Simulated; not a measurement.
**Run report: C, geometry relaxation (part 1 of 2)**

System: C (slab, 2 atoms in the cell).
Method: DFT PBE+D3(BJ), scalar-relativistic, plane waves, PAW, no spin polarisation.

The structure derives from a Materials Project entry. It belongs to a series of runs on one base structure; here: sheet relaxed with its cell in the plane.

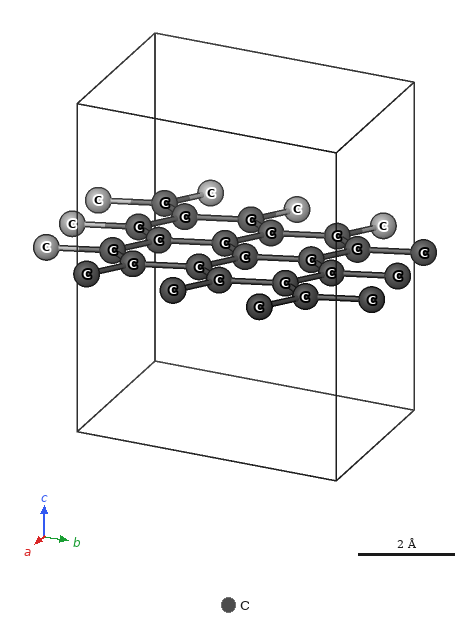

**Figure 1.** The structure as given in the input (ball-and-stick view of the 3 × 3 repeat of the cell, with the vacuum cut short, seen slightly off an axis; neighbours outside the cell are drawn fainter). An atom can appear more than once, as a periodic image. Near neighbours in the periodic cell (some may lie outside the picture): C has 3 C at 1.42 Å.

### The input
```yaml
crystal:
  lattice:
    - [2.45645465, 0.0, 0.0]
    - [1.22811709, 2.12741577, 0.0]
    - [0.0, 0.0, 20.0006519836]
  atoms:
    - { symbol: C, position: [0.15745842, 0.15745842, 0.4999837009] }
    - { symbol: C, position: [0.49080768, 0.49080768, 0.5000162991] }
basis:
  ecutwfc: 600.0
  fft_grid_basis: typed
kpoints:
  mp_grid: { grid: [15, 15, 1] }
hamiltonian:
  xc: pbe
  dispersion: d3bj
  pseudopotentials: { kind: paw }
scf:
  occupations: { method: gaussian, width: 0.05 }
output:
  forces: true
  eigenvalues: true
  stress: true
efield:
  axis: 3
  dipole_correction: true
  ramp_width: 0.04
relax:
  adjacent_minimum: "off"
  f_tol: 0.02
  max_steps: 60
  cell: { fix: [c, alpha, beta], stress_tol: 0.05 }
```

Hardware: 4 threads of Arm Neoverse V1, 24 GiB of memory available, shared host.

Command:
```bash
dft run input.yaml --threads 4 --pin off --max-ram 8847MiB --backend cpu --events-out ev --progress --plain --runs-dir out
```

### Log
```
Engine: dft, aarch64-unknown-linux-gnu
Pseudopotentials: kind: paw
Pseudopotential: C, paw, valence charge 4, recommended cutoff 420 eV (normal), C.paw
Functional definition: PBE
  parameter kappa = 0.804
  parameter beta = 0.06672455060314922
  exchange = pbe_x(kappa = kappa, mu = beta*pi^2/3)
  correlation = pbe_c(beta = beta)
Crystal: 2 atoms, lattice volume = 104.521 Å³
Basis set: ecut = 600 eV, 3463 PW (Γ), exchange–correlation on 40×40×320 points (8 copies of the dense FFT grid, shifted against one another)
Bands: 8, of which v1, the nominal top of the filled ones, is band 4 counted from 1 (3 counted from 0)
Symmetry: 2 space group operations
k-points: 64 of 225 (time reversal used)
Non-local potential: C, projectors of the file, l = 0: 2, l = 1: 2, l = 2: 1
PAW form: soft (Blöchl's): semilocal exchange-correlation on the pseudo side does not see the compensation charge
PAW one-centre angular grid: C, 110 points (default); XC on 64 Gauss nodes
Initial density: superposition of atomic densities (neutral atoms: chi_scale 0, normalization atom), corrected by the library's trained network
Initial wavefunctions: pseudopotential atomic-orbital guess
Functional: x = pbe(κ = 0.804, μ = 0.2195149727645171), c = pbe(β = 0.06672455060314922)
SCF iter   1: F=—  HF=-502.063559 eV  |F-HF|=—  |Δ(HF+E_count)|=         —  Δρ=1.70e-3  dr2=2.64e-3  ethr=1.77e-3  p=0.000 e·Å  D=1.41e-14 V/Å  ΔV_dip=-0.00 eV  dr2_dipole=4.53e-11  V_vac-E_F(+/−)=4.31/4.31 eV  ⟨swp⟩=5.9  Hψ=4023  notcnv=0
efield: sawtooth ramp at fractional position 0.9800 (placed from the atoms, in the widest stretch of the axis that holds none; the zero of the levels goes with the place), width 0.0400; the density the first Hamiltonian is built on has a dipole p = 0.000 e·Å; the dipole correction subtracts the counter field D = 1.41e-14 V/Å, which shifts the + side's vacuum level by -0.00 eV against the − side's; the planar-averaged density in the ramp window peaks in size at 3.2e-6 e/Å³
preconditioner: auto → LDOS  [metal: Δε(μ)=0.000 eV  Ē_g=16.286 eV  σ=0.050 eV  W_gap=0.00  n_scr=10 (ndim 8)  ℏωp=10.3 eV  f_vac=0.785  D(μ)=0.40/eV (n_scr^D=4)  β→1.0]
SCF iter   2: F=—  HF=-502.063551 eV  |F-HF|=—  |Δ(HF+E_count)|=   8.70e-6  Δρ=3.35e-4  dr2=6.01e-5  ethr=3.30e-5  p=0.000 e·Å  D=5.60e-6 V/Å  ΔV_dip=-0.00 eV  dr2_dipole=6.14e-11  V_vac-E_F(+/−)=4.21/4.21 eV  ⟨swp⟩=3.4  Hψ=1743  notcnv=0
SCF iter   3: F=—  HF=-502.063640 eV  |F-HF|=—  |Δ(HF+E_count)|=   8.91e-5  Δρ=4.44e-5  dr2=2.60e-6  ethr=7.51e-7  p=-0.000 e·Å  D=-2.25e-7 V/Å  ΔV_dip=0.00 eV  dr2_dipole=3.64e-12  V_vac-E_F(+/−)=4.22/4.22 eV  ⟨swp⟩=2.0  Hψ=1052  notcnv=0
iter 4 did not close the SCF: its close was put off for the readings that it lacked (scf_convergence_deferred on its scf_iter line)
SCF iter   4: F=-502.063642 eV  HF=-502.063642 eV  |F-HF|=6.13e-7  |Δ(HF+E_count)|=   1.85e-6  Δρ=7.26e-6  dr2=4.51e-8  ethr=3.25e-8  p=0.000 e·Å  D=7.46e-7 V/Å  ΔV_dip=-0.00 eV  dr2_dipole=3.93e-12  V_vac-E_F(+/−)=4.21/4.21 eV  ⟨swp⟩=2.5  Hψ=878  notcnv=0
iter 5 did not close the SCF: its close was put off for the readings that it lacked (scf_convergence_deferred on its scf_iter line)
SCF iter   5: F=-502.063642 eV  HF=-502.063642 eV  |F-HF|=3.30e-8  |Δ(HF+E_count)|=   5.89e-7  Δρ=2.52e-6  dr2=5.20e-9  ethr=5.64e-10  p=-0.000 e·Å  D=-6.13e-7 V/Å  ΔV_dip=0.00 eV  dr2_dipole=2.22e-12  V_vac-E_F(+/−)=4.21/4.21 eV  ⟨swp⟩=2.3  Hψ=767  notcnv=0
iter 6 did not close the SCF: its close was put off until two iterations running show no level that it waits for move by more than its bar (scf_convergence_deferred on its scf_iter line)
SCF iter   6: F=-502.063642 eV  HF=-502.063642 eV  |F-HF|=3.14e-9  |Δ(HF+E_count)|=   3.23e-8  Δρ=7.29e-7  dr2=4.27e-10  ethr=6.50e-11  p=0.000 e·Å  D=1.39e-7 V/Å  ΔV_dip=-0.00 eV  dr2_dipole=1.24e-13  V_vac-E_F(+/−)=4.21/4.21 eV  ⟨swp⟩=5.1  Hψ=2984  notcnv=0
iter 7 did not close the SCF: its close was put off until two iterations running show no level that it waits for move by more than its bar (scf_convergence_deferred on its scf_iter line)
SCF iter   7: F=-502.063642 eV  HF=-502.063642 eV  |F-HF|=4.41e-10  |Δ(HF+E_count)|=   2.91e-9  Δρ=1.17e-7  dr2=1.12e-11  ethr=5.33e-12  p=0.000 e·Å  D=3.99e-8 V/Å  ΔV_dip=-0.00 eV  dr2_dipole=1.05e-14  V_vac-E_F(+/−)=4.21/4.21 eV  ⟨swp⟩=2.8  Hψ=2283  notcnv=0
SCF iter   8: F=-502.063642 eV  HF=-502.063642 eV  |F-HF|=2.12e-11  |Δ(HF+E_count)|=  4.27e-10  Δρ=1.20e-8  dr2=1.16e-13  ethr=1.00e-12  p=-0.000 e·Å  D=-1.11e-8 V/Å  ΔV_dip=0.00 eV  dr2_dipole=3.39e-16  V_vac-E_F(+/−)=4.21/4.21 eV  ⟨swp⟩=2.3  Hψ=1949  notcnv=0
SCF 1 converged in 8 iterations: F = -502.063642 eV  dr2 = 1.16e-13
  greatest PAW one-centre occupation: 0.675 electrons in one spin orbital (limit 2), on the C atom at site 0 (counted from 0), in its partial waves of l = 0
relax step   1: F+E_penalty+E_count = -502.06364218 eV  Δ(F+E_penalty+E_count) = +0.000e0 eV  max|allowed force component| = 1.094e-2 eV/Å  Δτ_max = 0.0000 Å  P = +0.548 GPa  Ω = 104.521 Å³  fix = [c, alpha, beta]  reactions: c -0.001 GPa; alpha +0.000, beta +0.000 GPa/rad  (8 SCF iters, dr2 threshold 1.00e-7 eV, accepted)
Crystal: 2 atoms, lattice volume = 105.032 Å³
Initial density: handed on by an earlier stage of this run
Initial wavefunctions: those handed on with the density
iter 1 solved again at ethr=6.38e-6 eV; its pass at ethr=3.10e-3 eV (dr2=5.10e-4 eV) is discarded
SCF iter   1: F=—  HF=-502.065616 eV  |F-HF|=—  |Δ(HF+E_count)|=         —  Δρ=6.62e-4  dr2=5.11e-4  ethr=6.38e-6  p=-0.000 e·Å  D=-1.11e-8 V/Å  ΔV_dip=0.00 eV  dr2_dipole=2.89e-15  V_vac-E_F(+/−)=4.18/4.18 eV  ⟨swp⟩=2.4  Hψ=3911  notcnv=0
efield: sawtooth ramp at fractional position 0.9800 (handed on by an earlier solve), width 0.0400; the density the first Hamiltonian is built on has a dipole p = -0.000 e·Å; the dipole correction subtracts the counter field D = -1.11e-8 V/Å, which shifts the + side's vacuum level by +0.00 eV against the − side's; the planar-averaged density in the ramp window peaks in size at 3.4e-8 e/Å³
preconditioner: auto → LDOS  [metal: Δε(μ)=0.000 eV  Ē_g=16.177 eV  σ=0.050 eV  W_gap=0.00  n_scr=10 (ndim 8)  ℏωp=10.2 eV  f_vac=0.796  D(μ)=0.40/eV (n_scr^D=4)  β→1.0]
SCF iter   2: F=—  HF=-502.065360 eV  |F-HF|=—  |Δ(HF+E_count)|=   2.56e-4  Δρ=2.05e-4  dr2=2.15e-5  ethr=6.38e-6  p=-0.000 e·Å  D=-2.43e-8 V/Å  ΔV_dip=0.00 eV  dr2_dipole=4.80e-16  V_vac-E_F(+/−)=4.24/4.24 eV  ⟨swp⟩=2.0  Hψ=1016  notcnv=0
SCF iter   3: F=—  HF=-502.065383 eV  |F-HF|=—  |Δ(HF+E_count)|=   2.29e-5  Δρ=2.31e-5  dr2=5.37e-7  ethr=2.68e-7  p=0.000 e·Å  D=1.39e-8 V/Å  ΔV_dip=-0.00 eV  dr2_dipole=1.03e-15  V_vac-E_F(+/−)=4.23/4.23 eV  ⟨swp⟩=2.0  Hψ=1010  notcnv=0
iter 4 did not close the SCF: its close was put off until two iterations running show no level that it waits for move by more than its bar (scf_convergence_deferred on its scf_iter line)
SCF iter   4: F=-502.065385 eV  HF=-502.065385 eV  |F-HF|=7.87e-8  |Δ(HF+E_count)|=   1.45e-6  Δρ=2.32e-6  dr2=3.84e-9  ethr=2.50e-9  p=-0.000 e·Å  D=-5.22e-9 V/Å  ΔV_dip=0.00 eV  dr2_dipole=4.06e-16  V_vac-E_F(+/−)=4.23/4.23 eV  ⟨swp⟩=9.2  Hψ=3370  notcnv=0
iter 5 did not close the SCF: its close was put off until two iterations running show no level that it waits for move by more than its bar (scf_convergence_deferred on its scf_iter line)
SCF iter   5: F=-502.065385 eV  HF=-502.065385 eV  |F-HF|=3.40e-9  |Δ(HF+E_count)|=   7.60e-8  Δρ=7.61e-7  dr2=4.97e-10  ethr=4.79e-11  p=0.000 e·Å  D=7.22e-9 V/Å  ΔV_dip=-0.00 eV  dr2_dipole=2.96e-16  V_vac-E_F(+/−)=4.23/4.23 eV  ⟨swp⟩=3.9  Hψ=2741  notcnv=0
iter 6 did not close the SCF: its close was put off until two iterations running show no level that it waits for move by more than its bar (scf_convergence_deferred on its scf_iter line)
SCF iter   6: F=-502.065385 eV  HF=-502.065385 eV  |F-HF|=4.13e-10  |Δ(HF+E_count)|=   3.24e-9  Δρ=1.14e-7  dr2=8.72e-12  ethr=6.21e-12  p=-0.000 e·Å  D=-4.25e-10 V/Å  ΔV_dip=0.00 eV  dr2_dipole=2.23e-18  V_vac-E_F(+/−)=4.23/4.23 eV  ⟨swp⟩=2.9  Hψ=2412  notcnv=0
SCF iter   7: F=-502.065385 eV  HF=-502.065385 eV  |F-HF|=2.38e-11  |Δ(HF+E_count)|=  3.95e-10  Δρ=1.45e-8  dr2=1.51e-13  ethr=1.00e-12  p=0.000 e·Å  D=3.95e-11 V/Å  ΔV_dip=-0.00 eV  dr2_dipole=4.10e-21  V_vac-E_F(+/−)=4.23/4.23 eV  ⟨swp⟩=1.8  Hψ=1784  notcnv=0
SCF 2 converged in 7 iterations: F = -502.065385 eV  dr2 = 1.51e-13
  greatest PAW one-centre occupation: 0.673 electrons in one spin orbital (limit 2), on the C atom at site 1 (counted from 0), in its partial waves of l = 0
relax step   2: F+E_penalty+E_count = -502.06538481 eV  Δ(F+E_penalty+E_count) = -1.743e-3 eV  max|allowed force component| = 2.889e-3 eV/Å  Δτ_max = 0.0004 Å  P = +0.191 GPa  Ω = 105.032 Å³  energy of the carried Pulay correction = -2.591e-5 eV  fix = [c, alpha, beta]  reactions: c -0.001 GPa; alpha -0.000, beta -0.000 GPa/rad  (7 SCF iters, dr2 threshold 2.00e-7 eV, accepted)
Crystal: 2 atoms, lattice volume = 105.308 Å³
iter 1 solved again at ethr=1.83e-6 eV; its pass at ethr=3.10e-3 eV (dr2=1.46e-4 eV) is discarded
```

The run behind this (2 atoms in its input) took 19 s of wall time on 4 threads of Arm Neoverse V1. The machine was shared, so the time is rough. The program was a development build.
